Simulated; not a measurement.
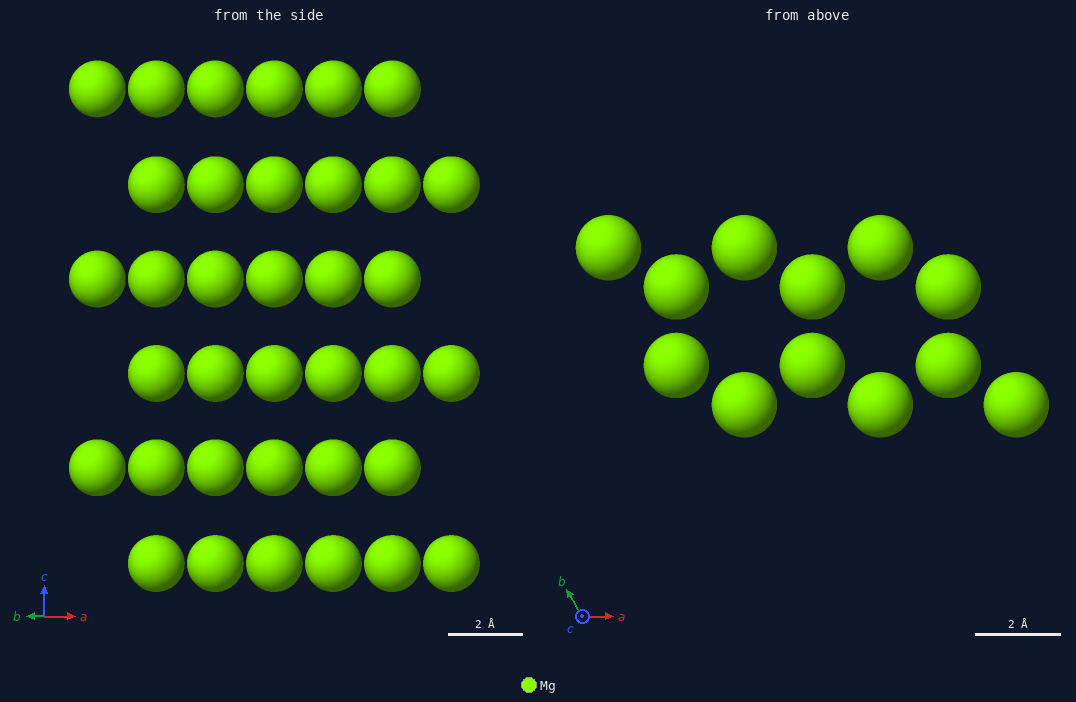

A spheres-only picture of a periodic slab, seen from the side and from above. The surface normal points up in side views; the vacuum is left out. 3×2 cells are drawn in the plane, with atoms at the edges repeated.

The cell holds 6 Mg. The slab was cut from bulk Mg (P6_3/mmc).

What is its extent along the surface normal?

About 13 Å from the lowest to the highest atom.

Write the layer sequence, upper face first.

Six planes: Mg / Mg / Mg / Mg / Mg / Mg.

Which (hkl) is this?

(0 0 1).

Computational set-up: DFT PBE, scalar-relativistic, plane waves, PAW, an energy cutoff of 420 eV, 12×12×1 k-mesh, Gaussian smearing of 0.1 eV, no spin polarisation.

Give the work function of each face.

3.72 eV on both faces.

Starting structure: a structure based on an entry of the Materials Project, from which, or from its relaxed cell, a slab was cut. The atoms were relaxed in a fixed cell with the program, DFT PBE, scalar-relativistic, plane waves, PAW.

Cost: the PBE relaxation behind this (6 atoms in its input) needed 3.6 s (wall time) on 4 threads of Intel Xeon 6975P-C (Granite Rapids), with a peak memory of 0.63 GiB. The host was shared, and the program was a development build.
